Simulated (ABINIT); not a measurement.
# SbSI (Pna2_1): changed settings of a GW run in ABINIT

A base run on SbSI (Pna2_1), then changed inputs.

Program: ABINIT 10.8.3. Level of theory: LDA and many-body steps on it, plane waves. Results are calculated unless marked as measured.

## Step 1: The starting structure

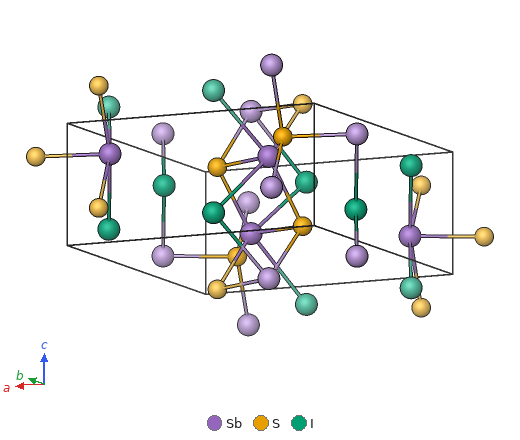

The cell as given, from a free direction (antimony purple, sulfur orange, iodine teal). Some periodic images of atoms are drawn too.

The cell and positions are those that the Materials Project relaxed with its own functionals (PBE, PBE+U or r2SCAN), kept fixed. Spin-orbit coupling is left out unless a step names it.

## Step 2: Screening, 1×1×2 mesh, 228 bands, screening to 87.1 eV

This step: ABINIT 10.8.3; RPA screening on LDA, plane waves, norm-conserving pseudopotentials.

The RPA dielectric matrix is built and inverted for each q.

The input, run.abi:

```
acell 3*1.0 Angstrom
rprim 
  9.150549000000 0.000000000000 0.000000000000
  0.000000000000 10.702902000000 0.000000000000
  0.000000000000 0.000000000000 4.143220000000
ntypat 3
znucl 51 16 53
natom 12
typat 1 1 1 1 2 2 2 2 3 3 3 3
xred 
  0.604376000000 0.377816000000 0.281016000000
  0.395624000000 0.622184000000 0.781016000000
  0.895624000000 0.877816000000 0.781016000000
  0.104376000000 0.122184000000 0.281016000000
  0.350023000000 0.459803000000 0.267326000000
  0.649977000000 0.540197000000 0.767326000000
  0.149977000000 0.959803000000 0.767326000000
  0.850023000000 0.040197000000 0.267326000000
  0.009848000000 0.682230000000 0.260958000000
  0.990152000000 0.317770000000 0.760958000000
  0.490152000000 0.182230000000 0.760958000000
  0.509848000000 0.817770000000 0.260958000000
pp_dirpath "pseudos"
pseudos "Sb.upf, S.upf, I.upf"
ecut 40
ngkpt 1 1 2
nshiftk 1
shiftk 0 0 0
kptopt 1
chksymbreak 0
istwfk *1
occopt 1
irdwfk 1
optdriver 3
nband 228
ecuteps 3.2
inclvkb 2
awtr 1
symchi 1
indata_prefix "in"
outdata_prefix "out"
tmpdata_prefix "tmp"
```

Started as:

```sh
$ OMP_NUM_THREADS=1 mpirun -n 4 abinit run.abi > log
```

The log of the run:

```text
.Version 10.8.3 of ABINIT. v10.8.2 released Aug 2026.

 Symmetries : space group Pn a 2_1 (# 33); Bravais oP (primitive ortho.)
[... echo of the input left out ...]
== DATASET  1 ==================================================================
-   mpi_nproc: 4, omp_nthreads: 1 (-1 if OMP is not activated)

--- !DatasetInfo
iteration_state: {dtset: 1, }
dimensions: {natom: 12, nkpt: 2, mband: 228, nsppol: 1, nspinor: 1, nspden: 1, mpw: 33090, }
cutoff_energies: {ecut:  40.0, pawecutdg:  -1.0, }
electrons: {nelect:   1.84000000E+02, charge:   0.00000000E+00, occopt:   1.00000000E+00, tsmear:   1.00000000E-02, }

 SCREENING: Calculation of the susceptibility and dielectric matrices

 Based on a program developped by R.W. Godby, V. Olevano, G. Onida, and L. Reining.
 Incorporated in ABINIT by V. Olevano, G.-M. Rignanese, and M. Torrent.
.Using double precision arithmetic ; gwpc =  8

[... cell and pseudopotentials left out ...]
--------------------------------------------------------------------------------

 ==== K-mesh for the wavefunctions ====
 Number of points in the irreducible wedge :     2
[... list of points left out ...]
 Together with  4 symmetry operations and time-reversal symmetry
 yields     2 points in the full Brillouin Zone.

 ==== Q-mesh for the screening function ====
 Number of points in the irreducible wedge :     2
[... list of points left out ...]
 Together with  4 symmetry operations and time-reversal symmetry
 yields     2 points in the full Brillouin Zone.

 setmesh: FFT mesh size selected  =    72x   80x   32
          total number of points  =       184320

 vcoul_init : cutoff-mode = AUXILIARY_FUNCTION
 q-points for optical limit:   1
     1)      0.000010    0.000020    0.000030

- screening: taking advantage of time-reversal symmetry
- Maximum band index for partially occupied states nbvw = 92
- Remaining bands to be divided among processors   nbcw = 136
- Number of bands treated by each node ~34

 Number of electrons calculated from density =  184.0000; Expected =  184.0000
 average of density, n =  0.067195
 r_s =    1.5259
 omega_plasma =   25.0048 [eV]

 calculating chi0 at frequencies [eV] :
  1    0.000000E+00    0.000000E+00
  2    0.000000E+00    2.500477E+01

--------------------------------------------------------------------------------
  q-point number  1        q = ( 0.000000, 0.000000, 0.000000) [r.l.u.]
--------------------------------------------------------------------------------
[... chi0 elements left out ...]
 For q-point:  0.000010 0.000020 0.000030
  dielectric constant =  10.1252
  dielectric constant without local fields =  11.8602

  Average fulfillment of the sum rule on Im[epsilon] for q-point    1 :     35.34  [%]
[... wings left out ...]
  q-point number  2        q = ( 0.000000, 0.000000, 0.500000) [r.l.u.]
--------------------------------------------------------------------------------
[... chi0 elements left out ...]
  Average fulfillment of the sum rule on Im[epsilon] for q-point    2 :     34.34  [%]

== END DATASET(S) ==============================================================
================================================================================

 -outvars: echo values of variables after computation  --------
           etotal      0.0000000000E+00
            nband         228
             nkpt           2
          spgroup          33
 [... the other variables as echoed above ...]

 Calculation completed.
```

Wall time 6.7 min (4 MPI ranks of Arm Neoverse V1, shared host); peak memory 5.5 GiB.

Numbers from this step:

```yaml
eps_infinity_with_local_fields_on_this_mesh_along_the_program_s_q_direction: 10.13
the_same_without_local_fields: 11.86
plasma_frequency: 25.00 eV
plane_waves_in_the_screening_matrix: 759
```

Local fields lower ε∞ by 15 %. On a Γ-centred mesh this coarse the value itself is usually too large, while a short band sum pulls it down.

## Step 3: Base

The self-energy is evaluated for the states that the input lists, and the levels follow from it, in one-shot runs by the linearised quasiparticle equation.

This step: G0W0 on LDA, plane waves, norm-conserving pseudopotentials.

run.abi, as its differences from that of step 2:

```diff
@@ -33,8 +33,15 @@
 irdwfk 1
-optdriver 3
+optdriver 4
 nband 228
+gwcalctyp 0
+ecutsigx 40
+symsigma 1
+nkptgw 1
+kptgw 
+  0.0000000000 0.0000000000 0.0000000000
+bdgw 
+  91 94
 ecuteps 3.2
-inclvkb 2
-awtr 1
-symchi 1
+irdscr 1
+ppmodel 1
 indata_prefix "in"
```

The log of the run:

```text
.Version 10.8.3 of ABINIT. v10.8.2 released Aug 2026.

 Symmetries : space group Pn a 2_1 (# 33); Bravais oP (primitive ortho.)
[... echo of the input left out ...]
== DATASET  1 ==================================================================
-   mpi_nproc: 4, omp_nthreads: 1 (-1 if OMP is not activated)

--- !DatasetInfo
iteration_state: {dtset: 1, }
dimensions: {natom: 12, nkpt: 2, mband: 228, nsppol: 1, nspinor: 1, nspden: 1, mpw: 33090, }
cutoff_energies: {ecut:  40.0, pawecutdg:  -1.0, }
electrons: {nelect:   1.84000000E+02, charge:   0.00000000E+00, occopt:   1.00000000E+00, tsmear:   1.00000000E-02, }

 SIGMA: Calculation of the GW corrections

 Based on a program developped by R.W. Godby, V. Olevano, G. Onida, and L. Reining.
 Incorporated in ABINIT by V. Olevano, G.-M. Rignanese, and M. Torrent.
.Using double precision arithmetic ; gwpc =  8

[... cell and pseudopotentials left out ...]
--------------------------------------------------------------------------------

 ==== K-mesh for the wavefunctions ====
 Number of points in the irreducible wedge :     2
[... list of points left out ...]
 Together with  4 symmetry operations and time-reversal symmetry
 yields     2 points in the full Brillouin Zone.

 ==== Q-mesh for screening function ====
 Number of points in the irreducible wedge :     2
[... list of points left out ...]
 Together with  4 symmetry operations and time-reversal symmetry
 yields     2 points in the full Brillouin Zone.

 vcoul_init : cutoff-mode = AUXILIARY_FUNCTION
 q-points for optical limit:   1
     1)      0.000010    0.000020    0.000030
 setmesh: FFT mesh size selected  =   108x  120x   48
          total number of points  =       622080

 Number of electrons calculated from density =  184.0000; Expected =  184.0000
 average of density, n =  0.067195
 r_s =    1.5259
 omega_plasma =   25.0048 [eV]

 === KS Band Gaps ===
  >>>> For spin  1
   Minimum direct gap =   1.9766 [eV], located at k-point      :   0.0000  0.0000  0.0000
   Fundamental gap    =   1.9766 [eV], Top of valence bands at :   0.0000  0.0000  0.0000
                                       Bottom of conduction at :   0.0000  0.0000  0.0000
 SIGMA fundamental parameters:
 PLASMON POLE MODEL  1
 number of plane-waves for SigmaX                33023
 number of plane-waves for SigmaC and W            759
 number of plane-waves for wavefunctions         33023
 number of bands                                   228
 number of independent spin polarizations            1
 number of spinorial components                      1
 number of k-points in IBZ                           2
 number of q-points in IBZ                           2
 number of symmetry operations                       4
 number of k-points in BZ                            2
 number of q-points in BZ                            2
 number of frequencies for dSigma/dE                 9
 frequency step for dSigma/dE [eV]                0.25
 number of omega for Sigma on real axis              0
 max omega for Sigma on real axis  [eV]           0.00
 zcut for avoiding poles [eV]                     0.10

 EPSILON^-1 parameters (SCR file):
 dimension of the eps^-1 matrix on file            759
 dimension of the eps^-1 matrix used               759
 number of plane-waves for wavefunctions         33023
 number of bands                                   228
 number of q-points in IBZ                           2
 number of frequencies                               2
 number of real frequencies                          1
 number of imag frequencies                          1

 matrix elements of self-energy operator (all in [eV])

 Perturbative Calculation

--- !SelfEnergy_ee
iteration_state: {dtset: 1, }
kpoint     : [   0.000,    0.000,    0.000, ]
spin       : 1
KS_gap     :    1.977
QP_gap     :    2.979
Delta_QP_KS:    1.003
data: !SigmaeeData |
     Band     E0 <VxcDFT>   SigX SigC(E0)      Z dSigC/dE  Sig(E)    E-E0       E
       91   2.245 -12.661 -16.008   2.939   0.762  -0.313 -12.972  -0.311   1.935
       92   2.417 -12.911 -16.033   2.857   0.759  -0.318 -13.112  -0.201   2.217
       93   4.394 -11.950  -7.931  -2.985   0.775  -0.290 -11.148   0.802   5.196
       94   4.419 -12.246  -8.580  -2.752   0.779  -0.283 -11.534   0.712   5.131

== END DATASET(S) ==============================================================
================================================================================

 -outvars: echo values of variables after computation  --------
           etotal      0.0000000000E+00
            nband         228
             nkpt           2
          spgroup          33
 [... the other variables as echoed above ...]

 Calculation completed.
```

The job ended after 21 s (4 MPI ranks; peak memory 2.6 GiB; 85 s of CPU time).

This step gave:

```yaml
g0w0_gap_on_the_points_computed: 2.914 eV
starting_gap_on_the_mesh: 1.977 eV
k_of_the_valence_top: 0, 0, 0
k_of_the_conduction_bottom: 0, 0, 0
z_at_the_valence_top: 0.759
z_at_the_conduction_bottom: 0.779
least_direct_g0w0_gap_on_the_computed_points: 2.914 eV
```

The gap on the mesh goes from 1.98 eV to 2.91 eV, a correction of +0.94 eV.

## Step 4: No symmetry in the self-energy

run.abi, as its differences from that of step 3:

```diff
@@ -37,3 +37,3 @@
 ecutsigx 40
-symsigma 1
+symsigma 0
 nkptgw 1
```

The log of the run:

```text
.Version 10.8.3 of ABINIT. v10.8.2 released Aug 2026.

 Symmetries : space group Pn a 2_1 (# 33); Bravais oP (primitive ortho.)
[... echo of the input left out ...]
== DATASET  1 ==================================================================
-   mpi_nproc: 4, omp_nthreads: 1 (-1 if OMP is not activated)

--- !DatasetInfo
iteration_state: {dtset: 1, }
dimensions: {natom: 12, nkpt: 2, mband: 228, nsppol: 1, nspinor: 1, nspden: 1, mpw: 33090, }
cutoff_energies: {ecut:  40.0, pawecutdg:  -1.0, }
electrons: {nelect:   1.84000000E+02, charge:   0.00000000E+00, occopt:   1.00000000E+00, tsmear:   1.00000000E-02, }

 SIGMA: Calculation of the GW corrections

 Based on a program developped by R.W. Godby, V. Olevano, G. Onida, and L. Reining.
 Incorporated in ABINIT by V. Olevano, G.-M. Rignanese, and M. Torrent.
.Using double precision arithmetic ; gwpc =  8

[... cell and pseudopotentials left out ...]
--------------------------------------------------------------------------------

 ==== K-mesh for the wavefunctions ====
 Number of points in the irreducible wedge :     2
[... list of points left out ...]
 Together with  4 symmetry operations and time-reversal symmetry
 yields     2 points in the full Brillouin Zone.

 ==== Q-mesh for screening function ====
 Number of points in the irreducible wedge :     2
[... list of points left out ...]
 Together with  4 symmetry operations and time-reversal symmetry
 yields     2 points in the full Brillouin Zone.

 vcoul_init : cutoff-mode = AUXILIARY_FUNCTION
 q-points for optical limit:   1
     1)      0.000010    0.000020    0.000030
 setmesh: FFT mesh size selected  =   108x  120x   48
          total number of points  =       622080

 Number of electrons calculated from density =  184.0000; Expected =  184.0000
[...]
number of k-points in IBZ                           2
 number of q-points in IBZ                           2
 number of symmetry operations                       4
 number of k-points in BZ                            2
 number of q-points in BZ                            2
 number of frequencies for dSigma/dE                 9
 frequency step for dSigma/dE [eV]                0.25
 number of omega for Sigma on real axis              0
 max omega for Sigma on real axis  [eV]           0.00
 zcut for avoiding poles [eV]                     0.10

 EPSILON^-1 parameters (SCR file):
 dimension of the eps^-1 matrix on file            759
 dimension of the eps^-1 matrix used               759
 number of plane-waves for wavefunctions         33023
 number of bands                                   228
 number of q-points in IBZ                           2
 number of frequencies                               2
 number of real frequencies                          1
 number of imag frequencies                          1

 matrix elements of self-energy operator (all in [eV])

 Perturbative Calculation

--- !SelfEnergy_ee
iteration_state: {dtset: 1, }
kpoint     : [   0.000,    0.000,    0.000, ]
spin       : 1
KS_gap     :    1.977
QP_gap     :    2.979
Delta_QP_KS:    1.003
data: !SigmaeeData |
     Band     E0 <VxcDFT>   SigX SigC(E0)      Z dSigC/dE  Sig(E)    E-E0       E
       91   2.245 -12.661 -16.008   2.939   0.762  -0.313 -12.972  -0.311   1.935
       92   2.417 -12.911 -16.033   2.857   0.759  -0.318 -13.112  -0.201   2.217
       93   4.394 -11.950  -7.931  -2.985   0.775  -0.290 -11.148   0.802   5.196
       94   4.419 -12.246  -8.580  -2.752   0.779  -0.283 -11.534   0.712   5.131

== END DATASET(S) ==============================================================
================================================================================

 -outvars: echo values of variables after computation  --------
           etotal      0.0000000000E+00
            nband         228
             nkpt           2
          spgroup          33
 [... the other variables as echoed above ...]

 Calculation completed.
```

The job ended after 21 s (4 MPI ranks; peak memory 2.6 GiB).

This step gave:

- G0W0 gap on the points computed: 2.914 eV
- starting gap on the mesh: 1.977 eV
- k of the valence top: 0, 0, 0
- k of the conduction bottom: 0, 0, 0
- Z at the valence top: 0.759
- Z at the conduction bottom: 0.779
- least direct G0W0 gap on the computed points: 2.914 eV

Against G0W0 in ABINIT (1×1×2 mesh, 228 bands, screening to 87.1 eV, Godby-Needs plasmon pole), the gap moves by +0.000 eV.

## Step 5: Exchange cutoff

run.abi, as its differences from that of step 4:

```diff
@@ -36,4 +36,4 @@
 gwcalctyp 0
-ecutsigx 40
-symsigma 0
+ecutsigx 6
+symsigma 1
 nkptgw 1
```

The log of the run:

```text
.Version 10.8.3 of ABINIT. v10.8.2 released Aug 2026.

 Symmetries : space group Pn a 2_1 (# 33); Bravais oP (primitive ortho.)
[... echo of the input left out ...]
== DATASET  1 ==================================================================
-   mpi_nproc: 4, omp_nthreads: 1 (-1 if OMP is not activated)

--- !DatasetInfo
iteration_state: {dtset: 1, }
dimensions: {natom: 12, nkpt: 2, mband: 228, nsppol: 1, nspinor: 1, nspden: 1, mpw: 33090, }
cutoff_energies: {ecut:  40.0, pawecutdg:  -1.0, }
electrons: {nelect:   1.84000000E+02, charge:   0.00000000E+00, occopt:   1.00000000E+00, tsmear:   1.00000000E-02, }

 SIGMA: Calculation of the GW corrections

 Based on a program developped by R.W. Godby, V. Olevano, G. Onida, and L. Reining.
 Incorporated in ABINIT by V. Olevano, G.-M. Rignanese, and M. Torrent.
.Using double precision arithmetic ; gwpc =  8

[... cell and pseudopotentials left out ...]
--------------------------------------------------------------------------------

 ==== K-mesh for the wavefunctions ====
 Number of points in the irreducible wedge :     2
[... list of points left out ...]
 Together with  4 symmetry operations and time-reversal symmetry
 yields     2 points in the full Brillouin Zone.

 ==== Q-mesh for screening function ====
 Number of points in the irreducible wedge :     2
[... list of points left out ...]
 Together with  4 symmetry operations and time-reversal symmetry
 yields     2 points in the full Brillouin Zone.

 vcoul_init : cutoff-mode = AUXILIARY_FUNCTION
 q-points for optical limit:   1
     1)      0.000010    0.000020    0.000030
 setmesh: FFT mesh size selected  =    72x   80x   32
          total number of points  =       184320

 Number of electrons calculated from density =  184.0000; Expected =  184.0000
[...]
number of k-points in IBZ                           2
 number of q-points in IBZ                           2
 number of symmetry operations                       4
 number of k-points in BZ                            2
 number of q-points in BZ                            2
 number of frequencies for dSigma/dE                 9
 frequency step for dSigma/dE [eV]                0.25
 number of omega for Sigma on real axis              0
 max omega for Sigma on real axis  [eV]           0.00
 zcut for avoiding poles [eV]                     0.10

 EPSILON^-1 parameters (SCR file):
 dimension of the eps^-1 matrix on file            759
 dimension of the eps^-1 matrix used               759
 number of plane-waves for wavefunctions         33023
 number of bands                                   228
 number of q-points in IBZ                           2
 number of frequencies                               2
 number of real frequencies                          1
 number of imag frequencies                          1

 matrix elements of self-energy operator (all in [eV])

 Perturbative Calculation

--- !SelfEnergy_ee
iteration_state: {dtset: 1, }
kpoint     : [   0.000,    0.000,    0.000, ]
spin       : 1
KS_gap     :    1.977
QP_gap     :    3.176
Delta_QP_KS:    1.199
data: !SigmaeeData |
     Band     E0 <VxcDFT>   SigX SigC(E0)      Z dSigC/dE  Sig(E)    E-E0       E
       91   2.245 -12.661 -15.716   2.939   0.762  -0.313 -12.749  -0.088   2.157
       92   2.417 -12.911 -15.742   2.857   0.759  -0.318 -12.891   0.020   2.438
       93   4.394 -11.950  -7.393  -2.985   0.775  -0.290 -10.731   1.219   5.613
       94   4.419 -12.246  -7.995  -2.752   0.779  -0.283 -11.078   1.168   5.587

== END DATASET(S) ==============================================================
================================================================================

 -outvars: echo values of variables after computation  --------
           etotal      0.0000000000E+00
            nband         228
             nkpt           2
          spgroup          33
 [... the other variables as echoed above ...]

 Calculation completed.
```

The job ended after 20 s (4 MPI ranks; peak memory 2.6 GiB; 78 s of CPU time).

This step gave:

```
G0W0 gap on the points computed              : 3.149 eV
starting gap on the mesh                     : 1.977 eV
k of the valence top                         : 0, 0, 0
k of the conduction bottom                   : 0, 0, 0
Z at the valence top                         : 0.759
Z at the conduction bottom                   : 0.779
least direct G0W0 gap on the computed points : 3.149 eV
```

(Part 1 of 2 ends here.)

[Paths, hosts, dates, memory and timing lines, banners, echoed tables and standing remarks are left out of the program output.]

[Logs are printed without paths, hosts, clocks, repeated set-up lines and the standing remarks that a program may print on its own settings, such as how far it seeks lower states.]

[Runs of the session that timed out or met a known fault of the program may be left out.]

[Hosts, paths, dates, database ids (printed as entryN), source tags and the programs' standing remarks are cut or masked in the printed files.]

[G0W0 gaps are taken among the corrected bands and points alone; a level outside them can change the order at an edge.]

[Where the unnamed code stands beside ABINIT at settings called matched, ABINIT's density can come from a denser mesh and the files from another edition; pairs whose starting gaps differed by over 0.03 eV were left out, so agreement reads better than it is.]
